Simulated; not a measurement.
**C2H6AlCl: geometry relaxation (part 1 of 2)**

C2H6AlCl, computed with RKS PBE0-D4/def2-TZVP.

Figures and captions count atoms from 1; the log counts them from 0 in places.

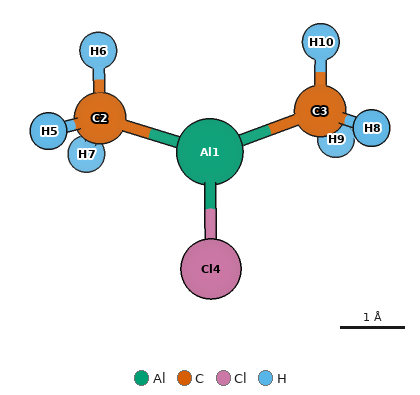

The starting structure (ball-and-stick view, seen at a tilt; atoms are numbered from 1 in the order of the input). Sticks mark near contacts.

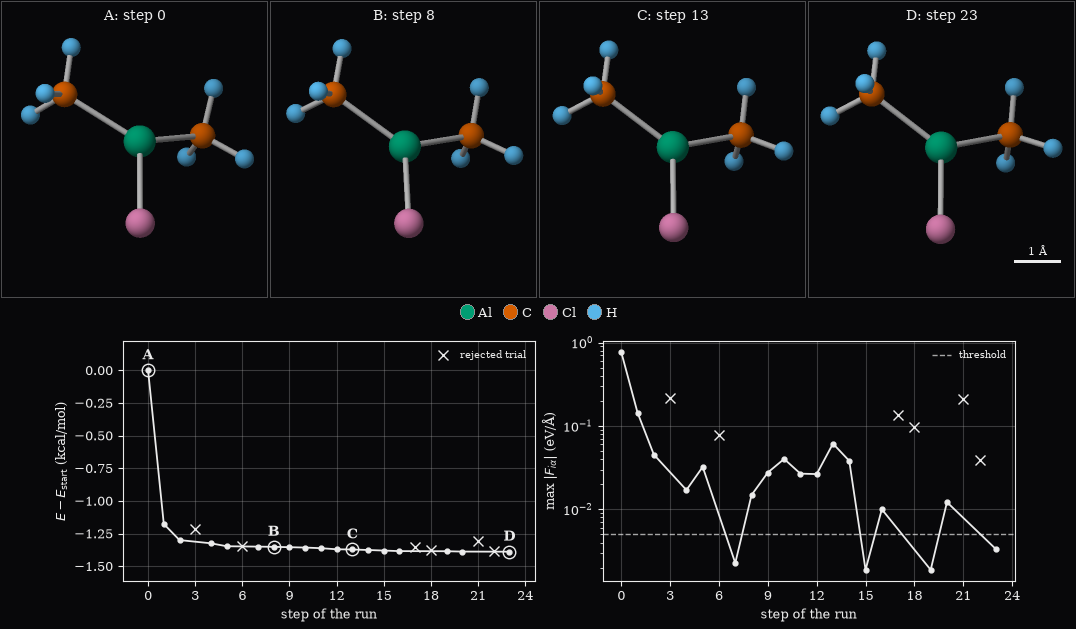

Frames of the relaxation (ball-and-stick view, seen at a tilt) above the curves, on which the letters mark them (the first geometry is step 0 here and step 1 in the log).

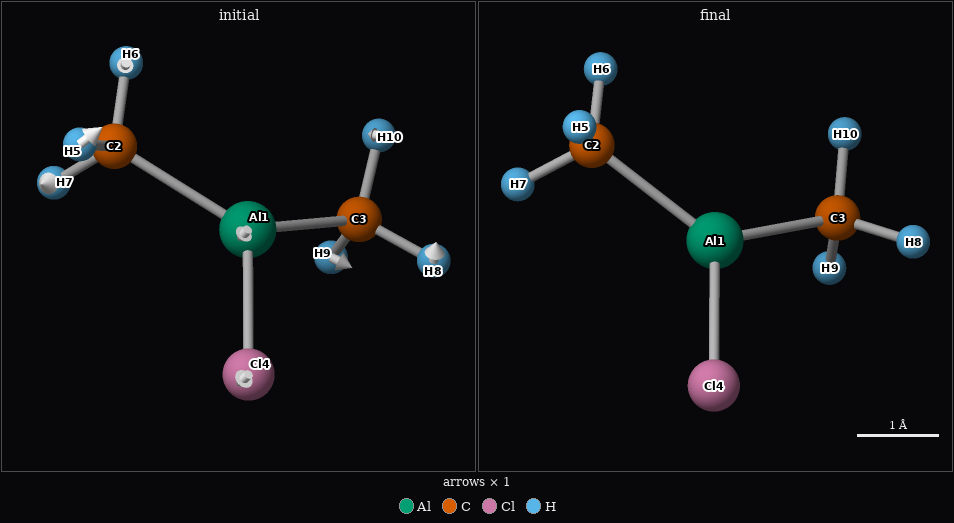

Before (left) and after (right) the relaxation, at one scale (ball-and-stick view, seen at a tilt). The white arrows give the displacements, at true length. The largest moves after the best rigid fit, 0.36 Å, are those of H5 and H7. Largest moves by element: H 0.36 Å, Cl 0.30 Å, Al 0.25 Å, C 0.03 Å. Among the contacts that change: Al1–Cl4 2.141 → 2.114 Å, Al1–C2 1.948 → 1.942 Å. Over 23 geometry steps the energy falls by 1.39 kcal/mol. The largest force component goes from 0.77 to 0.0033 eV/Å. The line search rejected the trial steps at points 3, 6, 17, 18, 21, 22 (counted from 0) and went back. (Atoms are counted from 1 in the order of the input.)

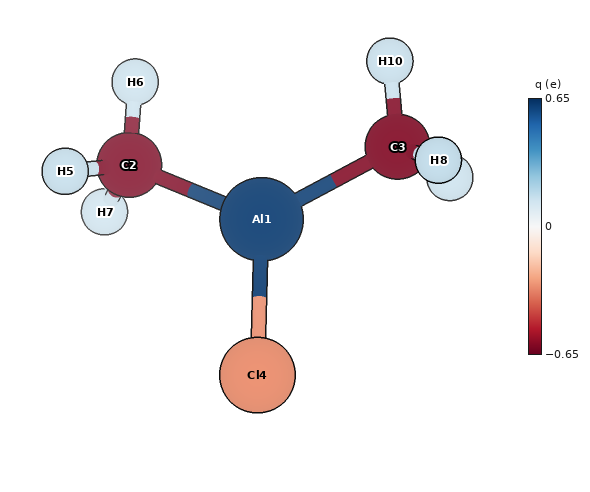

Mulliken charges, as the colour of each atom (ball-and-stick view, seen at a tilt; atoms are numbered from 1 in the order of the input; Mulliken charges depend strongly on the basis). By element: Al +0.62, C −0.60, Cl −0.29 and H +0.14 to +0.15 e.

The input that produced these results follows, with the program's output.

### Input file
```yaml
crystal:
  periodic: [false, false, false]
  atoms:
    - {symbol: Al, position_ang: [-1.440266, 1.384074, 0.538020]}
    - {symbol: C, position_ang: [-0.486116, 2.743160, 1.555685]}
    - {symbol: C, position_ang: [-2.175869, 1.606413, -1.252517]}
    - {symbol: Cl, position_ang: [-2.256631, -0.229476, 1.685047]}
    - {symbol: H, position_ang: [0.122010, 2.300142, 2.348586]}
    - {symbol: H, position_ang: [0.166225, 3.350238, 0.921627]}
    - {symbol: H, position_ang: [-1.196779, 3.423614, 2.037411]}
    - {symbol: H, position_ang: [-2.475738, 0.657114, -1.703353]}
    - {symbol: H, position_ang: [-3.070642, 2.237463, -1.214529]}
    - {symbol: H, position_ang: [-1.466585, 2.095829, -1.926335]}
basis:
  gaussian: {orbitals: def2-TZVP}
hamiltonian: {xc: pbe0, dispersion: d4}
relax: {f_tol: 0.005, max_steps: 200}
```

Launched with:
```bash
dft run in.yaml --threads 4 --pin off --events-out ev --progress --plain --max-ram 66560MiB --backend cuda --devices 0, --max-vram 37GiB
```

### Output
```
Functional definition: PBE0
  name "PBE0"
  cite "Adamo & Barone, J. Chem. Phys. 110, 6158 (1999) doi:10.1063/1.478522"
  cite "Perdew, Burke & Ernzerhof, Phys. Rev. Lett. 77, 3865 (1996) doi:10.1103/PhysRevLett.77.3865"
  parent pbe
  parameter a = 0.25
  parameter kappa = 0.804
  parameter beta = 0.06672455060314922
  exchange = (1 - a)*pbe_x(kappa = kappa, mu = beta*pi^2/3) + a*exact_x
  correlation = pbe_c(beta = beta)
1171 factors; their error is unknown
mean field evaluation 1: about -21274.2691 eV, gradient 7.0e1 eV
mean field evaluation 2: about -21270.7378 eV, gradient 7.4e1 eV
mean field evaluation 4: about -21285.3340 eV, gradient 2.9e0 eV
mean field evaluation 8: about -21285.3530 eV, gradient 2.0e-2 eV
mean field evaluation 16: about -21285.3946 eV, gradient 4.7e-5 eV
mean field -21285.39462868 eV, -782.2238248453 hartree, gradient 4.7e-5 eV, S^2 0.000000; 0 other end points of the search recorded, 0 dependent functions left out
the calculation of the forces begins
reference -21285.39466149 eV, -782.2238260510 hartree; 24, 24 occupied and 148, 148 virtual orbitals, 1171 factors
relax step   1: F+E_penalty+E_count = -21285.54712218 eV  Δ(F+E_penalty+E_count) = +0.000e0 eV  max|allowed force component| = 7.667e-1 eV/Å  Δτ_max = 0.0000 Å  (26 SCF iters, accepted)
these checks for a lower state are left out or cut short: starts, cluster_reference, orbital_swaps, neighbouring_geometries, increment
1171 factors; their error is unknown
mean field -21285.44594364 eV, -782.2257106353 hartree, gradient 9.1e-6 eV, S^2 0.000000; 0 other end points of the search recorded, 0 dependent functions left out
[... from here on the field's lines of each further geometry are left out, up to the last ...]
relax step   2: F+E_penalty+E_count = -21285.59813410 eV  Δ(F+E_penalty+E_count) = -5.101e-2 eV  max|allowed force component| = 1.440e-1 eV/Å  Δτ_max = 0.1313 Å  (29 SCF iters, accepted)
relax step   3: F+E_penalty+E_count = -21285.60348330 eV  Δ(F+E_penalty+E_count) = -5.349e-3 eV  max|allowed force component| = 4.536e-2 eV/Å  Δτ_max = 0.0259 Å  (29 SCF iters, accepted)
relax step   4: F+E_penalty+E_count = -21285.59993360 eV  Δ(F+E_penalty+E_count) = +3.550e-3 eV  max|allowed force component| = 2.174e-1 eV/Å  Δτ_max = 0.0183 Å  (29 SCF iters, rejected (line search))
relax step   5: F+E_penalty+E_count = -21285.60455616 eV  Δ(F+E_penalty+E_count) = -1.073e-3 eV  max|allowed force component| = 1.706e-2 eV/Å  Δτ_max = 0.0089 Å  (29 SCF iters, accepted)
relax step   6: F+E_penalty+E_count = -21285.60553227 eV  Δ(F+E_penalty+E_count) = -9.761e-4 eV  max|allowed force component| = 3.230e-2 eV/Å  Δτ_max = 0.0253 Å  (29 SCF iters, accepted)
relax step   7: F+E_penalty+E_count = -21285.60550871 eV  Δ(F+E_penalty+E_count) = +2.355e-5 eV  max|allowed force component| = 7.851e-2 eV/Å  Δτ_max = 0.0183 Å  (29 SCF iters, rejected (line search))
relax step   8: F+E_penalty+E_count = -21285.60566016 eV  Δ(F+E_penalty+E_count) = -1.279e-4 eV  max|allowed force component| = 2.275e-3 eV/Å  Δτ_max = 0.0089 Å  (30 SCF iters, accepted)
relax step   9: F+E_penalty+E_count = -21285.60573521 eV  Δ(F+E_penalty+E_count) = -7.504e-5 eV  max|allowed force component| = 1.486e-2 eV/Å  Δτ_max = 0.0142 Å  (29 SCF iters, accepted)
relax step  10: F+E_penalty+E_count = -21285.60584902 eV  Δ(F+E_penalty+E_count) = -1.138e-4 eV  max|allowed force component| = 2.766e-2 eV/Å  Δτ_max = 0.0391 Å  (29 SCF iters, accepted)
relax step  11: F+E_penalty+E_count = -21285.60597245 eV  Δ(F+E_penalty+E_count) = -1.234e-4 eV  max|allowed force component| = 4.022e-2 eV/Å  Δτ_max = 0.0365 Å  (28 SCF iters, accepted)
relax step  12: F+E_penalty+E_count = -21285.60618107 eV  Δ(F+E_penalty+E_count) = -2.086e-4 eV  max|allowed force component| = 2.680e-2 eV/Å  Δτ_max = 0.0122 Å  (29 SCF iters, accepted)
relax step  13: F+E_penalty+E_count = -21285.60653980 eV  Δ(F+E_penalty+E_count) = -3.587e-4 eV  max|allowed force component| = 2.649e-2 eV/Å  Δτ_max = 0.0525 Å  (28 SCF iters, accepted)
relax step  14: F+E_penalty+E_count = -21285.60661226 eV  Δ(F+E_penalty+E_count) = -7.246e-5 eV  max|allowed force component| = 6.143e-2 eV/Å  Δτ_max = 0.0567 Å  (29 SCF iters, accepted)
relax step  15: F+E_penalty+E_count = -21285.60677968 eV  Δ(F+E_penalty+E_count) = -1.674e-4 eV  max|allowed force component| = 3.812e-2 eV/Å  Δτ_max = 0.0060 Å  (31 SCF iters, accepted)
relax step  16: F+E_penalty+E_count = -21285.60696471 eV  Δ(F+E_penalty+E_count) = -1.850e-4 eV  max|allowed force component| = 1.884e-3 eV/Å  Δτ_max = 0.0112 Å  (30 SCF iters, accepted)
relax step  17: F+E_penalty+E_count = -21285.60715329 eV  Δ(F+E_penalty+E_count) = -1.886e-4 eV  max|allowed force component| = 1.002e-2 eV/Å  Δτ_max = 0.0441 Å  (28 SCF iters, accepted)
relax step  18: F+E_penalty+E_count = -21285.60579907 eV  Δ(F+E_penalty+E_count) = +1.354e-3 eV  max|allowed force component| = 1.342e-1 eV/Å  Δτ_max = 0.1081 Å  (28 SCF iters, rejected (line search))
relax step  19: F+E_penalty+E_count = -21285.60666106 eV  Δ(F+E_penalty+E_count) = +4.922e-4 eV  max|allowed force component| = 9.685e-2 eV/Å  Δτ_max = 0.0069 Å  (31 SCF iters, rejected (line search))
relax step  20: F+E_penalty+E_count = -21285.60718662 eV  Δ(F+E_penalty+E_count) = -3.333e-5 eV  max|allowed force component| = 1.885e-3 eV/Å  Δτ_max = 0.0033 Å  (31 SCF iters, accepted)
relax step  21: F+E_penalty+E_count = -21285.60730645 eV  Δ(F+E_penalty+E_count) = -1.198e-4 eV  max|allowed force component| = 1.220e-2 eV/Å  Δτ_max = 0.0331 Å  (28 SCF iters, accepted)
relax step  22: F+E_penalty+E_count = -21285.60382918 eV  Δ(F+E_penalty+E_count) = +3.477e-3 eV  max|allowed force component| = 2.119e-1 eV/Å  Δτ_max = 0.1463 Å  (28 SCF iters, rejected (line search))
relax step  23: F+E_penalty+E_count = -21285.60712606 eV  Δ(F+E_penalty+E_count) = +1.804e-4 eV  max|allowed force component| = 3.872e-2 eV/Å  Δτ_max = 0.0114 Å  (29 SCF iters, rejected (line search))
the calculation of the forces begins
reference -21285.45464332 eV, -782.2260303428 hartree; 24, 24 occupied and 148, 148 virtual orbitals, 1171 factors
relax step  24: F+E_penalty+E_count = -21285.60734385 eV  Δ(F+E_penalty+E_count) = -3.741e-5 eV  max|allowed force component| = 3.346e-3 eV/Å  Δτ_max = 0.0054 Å  (31 SCF iters, accepted)
1171 factors; their error is unknown
mean field evaluation 192: about -21285.4546 eV, gradient 7.3e-3 eV
mean field -21285.45461058 eV, -782.2260291394 hartree, gradient 1.7e-5 eV, S^2 0.000000; 1 other end points of the search recorded, 0 dependent functions left out
the calculation of the forces begins
reference -21285.45464332 eV, -782.2260303428 hartree; 24, 24 occupied and 148, 148 virtual orbitals, 1171 factors
Total energy: -21285.60737660 eV, -782.2316431871 hartree
Atom 0 at    -1.646618     1.514388     0.607668 Å, force    -0.000542    -0.000281    -0.000479 eV/Å
Atom 1 at    -0.469453     2.737263     1.551284 Å, force    -0.001003    -0.001876    -0.002169 eV/Å
Atom 2 at    -2.152187     1.593634    -1.265817 Å, force     0.001967     0.000805     0.002435 eV/Å
Atom 3 at    -2.491091    -0.049533     1.752584 Å, force    -0.000520     0.000924    -0.000154 eV/Å
Atom 4 at     0.324114     2.191807     2.070573 Å, force     0.002628    -0.001598     0.000662 eV/Å
Atom 5 at    -0.003718     3.469591     0.887578 Å, force     0.000632     0.001674    -0.001084 eV/Å
Atom 6 at    -1.023827     3.284368     2.320585 Å, force    -0.001564     0.001559     0.002859 eV/Å
Atom 7 at    -2.166530     0.598152    -1.717271 Å, force     0.000856    -0.002839    -0.000984 eV/Å
Atom 8 at    -3.165509     1.997561    -1.365891 Å, force    -0.003346     0.000410    -0.000329 eV/Å
Atom 9 at    -1.485572     2.231341    -1.851649 Å, force     0.000891     0.001221    -0.000757 eV/Å
Dipole moment:     0.171024     0.318608    -0.232662 e Å
```

### Trajectory as extended XYZ (Å, eV, eV/Å), 24 frames, from step=1 to step=24
```
10
Properties=species:S:1:pos:R:3:forces:R:3 step=1 energy=-21285.54712
Al   -1.4403    1.3841    0.5380   -0.7667   0.1080   0.3823
C    -0.4861    2.7432    1.5557    0.2729  -0.1605  -0.1282
C    -2.1759    1.6064   -1.2525    0.2687  -0.1571  -0.1026
Cl   -2.2566   -0.2295    1.6850    0.2746   0.1801  -0.2320
H     0.1220    2.3001    2.3486   -0.0005   0.0329   0.0099
H     0.1662    3.3502    0.9216    0.0033   0.0229   0.0281
H    -1.1968    3.4236    2.0374   -0.0665  -0.0687  -0.0468
H    -2.4757    0.6571   -1.7034    0.0188   0.0060   0.0158
H    -3.0706    2.2375   -1.2145    0.0291   0.0214   0.1068
H    -1.4666    2.0958   -1.9263   -0.0338   0.0150  -0.0333
10
Properties=species:S:1:pos:R:3:forces:R:3 step=2 energy=-21285.59813
Al   -1.5521    1.4369    0.5820    0.0064  -0.0800   0.0281
C    -0.4764    2.7403    1.5533   -0.0157  -0.0873  -0.0650
C    -2.1700    1.6046   -1.2590    0.0553  -0.0372   0.0647
Cl   -2.2577   -0.2353    1.6899    0.0725   0.1440  -0.1038
H     0.1545    2.2831    2.3206   -0.0543  -0.0049  -0.0262
H     0.1561    3.3509    0.9024   -0.0515  -0.0265  -0.0006
H    -1.1675    3.4180    2.0670    0.0326   0.0521   0.0447
H    -2.4237    0.6429   -1.7135    0.0027   0.0392   0.0559
H    -3.0856    2.2073   -1.2419   -0.0274   0.0058  -0.0673
H    -1.4579    2.1199   -1.9111   -0.0205  -0.0052   0.0696
10
Properties=species:S:1:pos:R:3:forces:R:3 step=3 energy=-21285.60348
Al   -1.5660    1.4454    0.5868    0.0217   0.0055  -0.0127
C    -0.4812    2.7397    1.5525   -0.0425  -0.0248  -0.0217
C    -2.1723    1.6064   -1.2546   -0.0050   0.0042   0.0454
Cl   -2.2561   -0.2260    1.6844    0.0139   0.0150  -0.0156
H     0.1571    2.2695    2.3047   -0.0202  -0.0038  -0.0114
H     0.1444    3.3462    0.8923   -0.0169  -0.0075  -0.0009
H    -1.1518    3.4246    2.0857    0.0398   0.0105   0.0103
H    -2.4051    0.6385   -1.7051    0.0025   0.0169   0.0223
H    -3.0963    2.1979   -1.2635    0.0127  -0.0153  -0.0404
H    -1.4531    2.1264   -1.8935   -0.0061  -0.0007   0.0246
10
Properties=species:S:1:pos:R:3:forces:R:3 step=4 energy=-21285.59993 accepted=F
Al   -1.5705    1.4437    0.5905    0.0011  -0.0378   0.0012
C    -0.4870    2.7352    1.5479    0.1032   0.0072   0.0031
C    -2.1711    1.6068   -1.2464    0.0743  -0.0284  -0.0507
Cl   -2.2436   -0.2386    1.6811    0.0104   0.0149  -0.0116
H     0.1444    2.2774    2.3111    0.0524  -0.0822  -0.0157
H     0.1416    3.3426    0.8928    0.0300  -0.0379  -0.0561
H    -1.1356    3.4311    2.0803   -0.1815   0.1319   0.0875
H    -2.4184    0.6481   -1.7015    0.0490  -0.1145  -0.0093
H    -3.0855    2.1978   -1.2780   -0.2174   0.1607   0.0421
H    -1.4547    2.1244   -1.8882    0.0785  -0.0138   0.0093
10
Properties=species:S:1:pos:R:3:forces:R:3 step=5 energy=-21285.60456
Al   -1.5687    1.4473    0.5877   -0.0046   0.0075  -0.0002
C    -0.4845    2.7394    1.5514   -0.0116   0.0031   0.0018
C    -2.1733    1.6078   -1.2515   -0.0094   0.0057   0.0072
Cl   -2.2524   -0.2269    1.6823    0.0078  -0.0043  -0.0035
H     0.1543    2.2659    2.3008   -0.0038  -0.0088  -0.0074
H     0.1412    3.3436    0.8896   -0.0042  -0.0059  -0.0064
H    -1.1454    3.4289    2.0896    0.0138   0.0072   0.0061
H    -2.4025    0.6388   -1.7004    0.0064  -0.0019   0.0086
H    -3.0977    2.1971   -1.2723   -0.0002  -0.0022  -0.0171
H    -1.4514    2.1267   -1.8876    0.0058  -0.0003   0.0107
```

A run of the PBE0-D4/def2-TZVP relaxation behind this (10 atoms in its input) needed 55 s (wall time) on one NVIDIA H100 GPU, with 4 threads of AMD EPYC 7R13. The host and GPU were shared, and the program was a development build.
